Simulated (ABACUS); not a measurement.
Run report: K, geometry relaxation (part 1 of 2)

- system: K (1 atom in the cell)
- method: Kohn-Sham DFT of a periodic cell, PBE, PseudoDojo NC SR 0.4.1 PBE standard, no spin polarisation (ABACUS 3.10.1)

The structure derives from a Materials Project entry. It belongs to a series of runs on one base structure; here: pressure_kbar = 100.

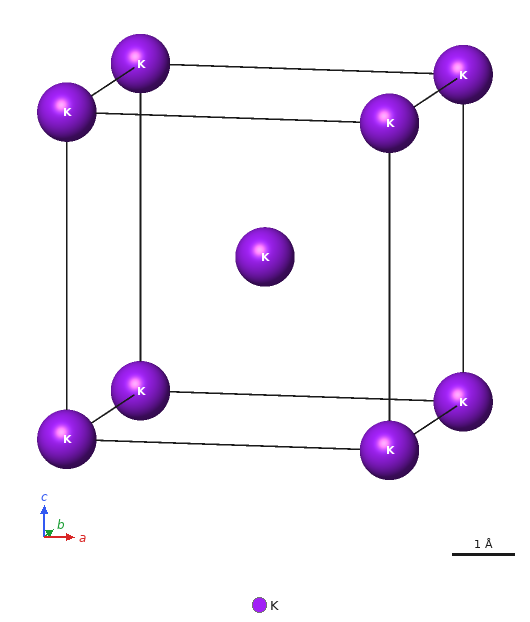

*The starting structure (ball-and-stick view of the cell 2 times as large as that of the calculation, set on its symmetry axes, seen slightly off an axis). An atom can appear more than once, as a periodic image.*

**The input**
```python
"""ABACUS run from a structure file: ASE reads it, the script writes STRU, KPT and INPUT."""
import re
import subprocess
from ase.io import read
from ase.units import Bohr

atoms = read("POSCAR")
atoms = atoms[(-atoms.numbers).argsort(kind="stable")]  # ABACUS lists atoms element by element
pseudo = {'K': 'K.upf'}
orbital = {}
magmoms = None
kmesh = [5, 5, 5]
params = {
    'suffix': 'K',
    'calculation': 'cell-relax',
    'basis_type': 'pw',
    'pseudo_dir': './',
    'symmetry': 1,
    'dft_functional': 'pbe',
    'ecutwfc': 74,
    'pseudo_rcut': 7,
    'nspin': 1,
    'nbands': 9,
    'ks_solver': 'dav',
    'smearing_method': 'fd',
    'smearing_sigma': 0.00367493,
    'scf_thr': 1e-08,
    'scf_nmax': 100,
    'mixing_type': 'broyden',
    'mixing_beta': 0.7,
    'cal_force': 1,
    'cal_stress': 1,
    'relax_nmax': 60,
    'force_thr_ev': 0.005,
    'relax_method': 'cg',
    'out_stru': 1,
    'stress_thr': 1,
    'press1': 100,
    'press2': 100,
    'press3': 100,
    'kpar': 4,
}

symbols = atoms.get_chemical_symbols()
elements = list(dict.fromkeys(symbols))
lines = ["ATOMIC_SPECIES"] + [f"{e} {atoms.get_masses()[symbols.index(e)]:.4f} {pseudo[e]}" for e in elements]
if orbital:
    lines += ["", "NUMERICAL_ORBITAL"] + [orbital[e] for e in elements]
lines += ["", "LATTICE_CONSTANT", f"{1 / Bohr:.10f}", "", "LATTICE_VECTORS"]
lines += [" ".join(f"{x:.10f}" for x in v) for v in atoms.cell]
lines += ["", "ATOMIC_POSITIONS", "Direct"]
for e in elements:
    lines += ["", e, "0.0", str(symbols.count(e))]
    for i, p in enumerate(atoms.get_scaled_positions(wrap=False)):
        if symbols[i] == e:
            mag = "" if magmoms is None else " mag " + " ".join(str(x) for x in (magmoms[i] if isinstance(magmoms[i], list) else [magmoms[i]]))
            lines.append(" ".join(f"{x:.10f}" for x in p) + " 1 1 1" + mag)
open("STRU", "w").write("\n".join(lines) + "\n")
open("KPT", "w").write("K_POINTS\n0\nGamma\n%d %d %d 0 0 0\n" % tuple(kmesh))
open("INPUT", "w").write("INPUT_PARAMETERS\n" + "".join(f"{k:<20s}{v}\n" for k, v in params.items()))

done = subprocess.run(['mpirun', '-np', '4', 'abacus'])
if done.returncode:
    raise SystemExit(done.returncode)
log = open("OUT.K/running_cell-relax.log").read()
print("final energy (eV):", re.findall(r"FINAL_ETOT_IS (\S+)", log))
```

**File POSCAR**
```
K
1.0
   -2.6975585167      2.6975585167      2.6975585167
    2.6975585167     -2.6975585167      2.6975585167
    2.6975585167      2.6975585167     -2.6975585167
K
1
Direct
    0.0000000000      0.0000000000      0.0000000000
```

**File INPUT**
```
INPUT_PARAMETERS
suffix              K
calculation         cell-relax
basis_type          pw
pseudo_dir          ./
symmetry            1
dft_functional      pbe
ecutwfc             74
pseudo_rcut         7
nspin               1
nbands              9
ks_solver           dav
smearing_method     fd
smearing_sigma      0.00367493
scf_thr             1e-08
scf_nmax            100
mixing_type         broyden
mixing_beta         0.7
cal_force           1
cal_stress          1
relax_nmax          60
force_thr_ev        0.005
relax_method        cg
out_stru            1
stress_thr          1
press1              100
press2              100
press3              100
kpar                4
```

**File STRU**
```
ATOMIC_SPECIES
K 39.0983 K.upf

LATTICE_CONSTANT
1.8897261258

LATTICE_VECTORS
-2.6975585167 2.6975585167 2.6975585167
2.6975585167 -2.6975585167 2.6975585167
2.6975585167 2.6975585167 -2.6975585167

ATOMIC_POSITIONS
Direct

K
0.0
1
-0.0000000000 0.0000000000 0.0000000000 1 1 1
```

**File KPT**
```
K_POINTS
0
Gamma
5 5 5 0 0 0
```

Machine: 4 threads of Intel Xeon (Granite Rapids), 64 GiB of memory available, shared host.

Command:
```bash
OMP_NUM_THREADS=1 python run_abacus.py > log
```

**Output**
```
ABACUS v3.10.1

               Atomic-orbital Based Ab-initio Computation at UStc

 ------------------------------------------------------------------------------------

 READING GENERAL INFORMATION
                           global_out_dir = OUT.K/
                           global_in_card = INPUT
                               pseudo_dir = ./
                              orbital_dir =
                                    DSIZE = 4
                                    GSIZE = 1

 READING UNITCELL INFORMATION
                                    ntype = 1
                  lattice constant (Bohr) = 1.88973
              lattice constant (Angstrom) = 1

 READING ATOM TYPE 1
                               atom label = K
                      L=0, number of zeta = 1
                      L=1, number of zeta = 1
                      L=2, number of zeta = 1
             number of atom for this type = 1

                        TOTAL ATOM NUMBER = 1
DIRECT COORDINATES
    atom                   x                   y                   z     mag                  vx                  vy                  vz
taud_K1            0.0000000000        0.0000000000        0.0000000000  0.0000        0.0000000000        0.0000000000        0.0000000000

                          Volume (Bohr^3) = 529.87
                             Volume (A^3) = 78.5185

 Lattice vectors: (Cartesian coordinate: in unit of a_0)
             -2.69756            +2.69756            +2.69756
             +2.69756            -2.69756            +2.69756
             +2.69756            +2.69756            -2.69756
 Reciprocal vectors: (Cartesian coordinate: in unit of 2 pi/a_0)
                   +0           +0.185353           +0.185353
            +0.185353                  +0           +0.185353
            +0.185353           +0.185353                  +0
 The esolver type has been set to : ksdft_pw

                PAO radial cut off (Bohr) = 7

 Read in pseudopotential file is K.upf
                     pseudopotential type = NC
          exchange-correlation functional = PBE
                 nonlocal core correction = 1
                        valence electrons = 9
                                     lmax = 2
                           number of zeta = 3
                     number of projectors = 6
                           L of projector = 0
                           L of projector = 0
                           L of projector = 1
                           L of projector = 1
                           L of projector = 2
                           L of projector = 2
     initial pseudo atomic orbital number = 5

 SETUP THE ELECTRONS NUMBER
             electron number of element K = 9
       total electron number of element K = 9
            AUTOSET number of electrons:  = 9
                           occupied bands = 5
                                   NBANDS = 9
                                   NLOCAL = 9

%%%%%%%%%%%%%%%%%%%%%%%%%%%%%%%%%%%%%%%%%%%%%%%%%%%%%%%%%%%%%%%%%%%%%%%%%%%%%%%%%%%%%%%%%%%%%%%%%%%%%%%%%%
 Warning: the number of valence electrons in pseudopotential > 1 for K: [Ar] 4s1
 Pseudopotentials with additional electrons can yield (more) accurate outcomes, but may be less efficient.
 If you're confident that your chosen pseudopotential is appropriate, you can safely ignore this warning.
%%%%%%%%%%%%%%%%%%%%%%%%%%%%%%%%%%%%%%%%%%%%%%%%%%%%%%%%%%%%%%%%%%%%%%%%%%%%%%%%%%%%%%%%%%%%%%%%%%%%%%%%%%

 SETUP THE PLANE WAVE BASIS
 energy cutoff for charge/potential (unit:Ry) = 296
            fft grid for charge/potential = [ 50, 50, 50 ]
                        fft grid division = [ 1, 1, 1 ]
        big fft grid for charge/potential = [ 50, 50, 50 ]
                                     nbxx = 125000
                                     nrxx = 125000

 SETUP PLANE WAVES FOR CHARGE/POTENTIAL
                    number of plane waves = 45611
                         number of sticks = 1733

 PARALLEL PW FOR CHARGE/POTENTIAL
     PROC   COLUMNS(POT)             PW
        1           1733          45611
 --------------- sum -------------------
        1           1733          45611
                            number of |g| = 359
                                  max |g| = 26.7287
                                  min |g| = 0

----------- Double Check Mixing Parameters Begin ------------
mixing_type: broyden
mixing_beta: 0.7
mixing_gg0: 1
mixing_gg0_min: 0.1
mixing_ndim: 8
----------- Double Check Mixing Parameters End ------------

 LATTICE VECTORS: (CARTESIAN COORDINATE: IN UNIT OF A0)
             -2.69756            +2.69756            +2.69756
             +2.69756            -2.69756            +2.69756
             +2.69756            +2.69756            -2.69756
                       right hand lattice = 1
                                   NORM_A = 4.67231
                                   NORM_B = 4.67231
                                   NORM_C = 4.67231
                           ALPHA (DEGREE) = 109.471
                           BETA  (DEGREE) = 109.471
                           GAMMA (DEGREE) = 109.471

 The lattice vectors have been changed (STRU_SIMPLE.cif)

(for optimal symmetric configuration:)
                             BRAVAIS TYPE = 2
                     BRAVAIS LATTICE NAME = 02. Cubic I (body-centered)
                                    ibrav = 2
                                    IBRAV = 2
                                  BRAVAIS = BODY CENTERED CUBIC
                       LATTICE CONSTANT A = 5.39512
Original cell was already a primitive cell.
                        ROTATION MATRICES = 48
              PURE POINT GROUP OPERATIONS = 48
                   SPACE GROUP OPERATIONS = 48
                              POINT GROUP = O_h
               POINT GROUP IN SPACE GROUP = O_h

 SETUP K-POINTS
                                    nspin = 1
                   Input type of k points = Monkhorst-Pack(Gamma)
                                   nkstot = 125
                       right hand lattice = 1
(for reciprocal lattice: )
                             BRAVAIS TYPE = 3
                     BRAVAIS LATTICE NAME = 03. Cubic F (face-centered)
                                    ibrav = 3
                       right hand lattice = 1
(for k-lattice: )
                             BRAVAIS TYPE = 3
                     BRAVAIS LATTICE NAME = 03. Cubic F (face-centered)
                                    ibrav = 3
                       right hand lattice = 1
                        ROTATION MATRICES = 48
                               nkstot_ibz = 10
K-POINTS REDUCTION ACCORDING TO SYMMETRY
     IBZ    DIRECT_X    DIRECT_Y    DIRECT_Z  WEIGHT  ibz2bz
       1  0.00000000  0.00000000  0.00000000  0.0080       0
       2 -0.20000000  0.20000000  0.00000000  0.0960       1
       3 -0.40000000  0.40000000  0.00000000  0.0960       2
       4 -0.20000000 -0.20000000  0.40000000  0.1920       6
       5  0.40000000  0.40000000  0.20000000  0.1920       7
       6  0.40000000  0.20000000  0.20000000  0.0640      31
       7 -0.20000000  0.20000000  0.20000000  0.0480      34
       8 -0.40000000  0.40000000  0.20000000  0.1920      38
       9  0.40000000  0.40000000  0.40000000  0.0640      43
      10 -0.40000000  0.40000000  0.40000000  0.0480      63

                               nkstot now = 10
[... K-POINTS DIRECT COORDINATES: 10 rows ...]

           k-point number in this process = 3
       minimum distributed K point number = 2
[... stars of the k points ...]

[... K-POINTS CARTESIAN COORDINATES: 3 rows ...]

[... K-POINTS DIRECT COORDINATES: 3 rows ...]

 SETUP PLANE WAVES FOR WAVE FUNCTIONS
     energy cutoff for wavefunc (unit:Ry) = 74
              fft grid for wave functions = [ 50, 50, 50 ]
                    number of plane waves = 6459
                         number of sticks = 471

 PARALLEL PW FOR WAVE FUNCTIONS
     PROC   COLUMNS(POT)             PW
        1            471           6459
 --------------- sum -------------------
        1            471           6459

 SETUP NONLOCAL PSEUDOPOTENTIALS IN PLANE WAVE BASIS
 K non-local projectors:
 projector 1 L=0
 projector 2 L=0
 projector 3 L=1
 projector 4 L=1
 projector 5 L=2
 projector 6 L=2
      TOTAL NUMBER OF NONLOCAL PROJECTORS = 18

 Init Non-Local PseudoPotential table :
 Init Non-Local-Pseudopotential done.

                                     npwx = 5721

 Make real space PAO into reciprocal space.
       max mesh points in Pseudopotential = 701
     dq(describe PAO in reciprocal space) = 0.01
                                    max q = 1728

 number of pseudo atomic orbitals for K is 3
WARNING: norm of atomic wavefunction # 2 of atomic type K is 0.999999, renormalized
WARNING: norm of atomic wavefunction # 3 of atomic type K is 0.92364, renormalized

 -------------------------------------------
 STEP OF RELAXATION : 1
 -------------------------------------------
                                 init_chg = atomic

 PW ALGORITHM --------------- ION=   1  ELEC=   1--------------------------------
 Notice: Threshold on eigenvalues was too large.
 hsover_error=0.09 > DRHO=0.0167623
 Origin diag ethr = 0.01
 New diag ethr = 0.000186248

 Density error is 0.0167875284229
                          Error Threshold = 0.000186247943479
----------------------------------------------------------
     Energy           Rydberg                 eV
----------------------------------------------------------
 E_KohnSham     -60.1073666310       -817.8026779568
 E_Harris       -61.0206194487       -830.2281199915
 E_Fermi        0.1279394692         1.7407057808
----------------------------------------------------------

 PW ALGORITHM --------------- ION=   1  ELEC=   2--------------------------------

 Density error is 0.000904936692747
                          Error Threshold = 0.000186528093588
----------------------------------------------------------
     Energy           Rydberg                 eV
----------------------------------------------------------
 E_KohnSham     -60.1102271133       -817.8415968150
 E_Harris       -60.2253221486       -819.4075451067
 E_Fermi        0.1212512468         1.6497078459
----------------------------------------------------------

 PW ALGORITHM --------------- ION=   1  ELEC=   3--------------------------------

 Density error is 0.000177271745914
                          Error Threshold = 1.00548521416e-05
----------------------------------------------------------
     Energy           Rydberg                 eV
----------------------------------------------------------
 E_KohnSham     -60.1102312914       -817.8416536611
 E_Harris       -60.1658775826       -818.5987602944
 E_Fermi        0.1186343792         1.6141035361
----------------------------------------------------------

 PW ALGORITHM --------------- ION=   1  ELEC=   4--------------------------------

 Density error is 8.62771154239e-07
                          Error Threshold = 1.96968606572e-06
----------------------------------------------------------
     Energy           Rydberg                 eV
----------------------------------------------------------
 E_KohnSham     -60.1102431870       -817.8418155095
 E_Harris       -60.1094677038       -817.8312645180
 E_Fermi        0.1166020067         1.5864516890
----------------------------------------------------------

 PW ALGORITHM --------------- ION=   1  ELEC=   5--------------------------------

 Density error is 8.4827444207e-08
                          Error Threshold = 9.58634615821e-09
```
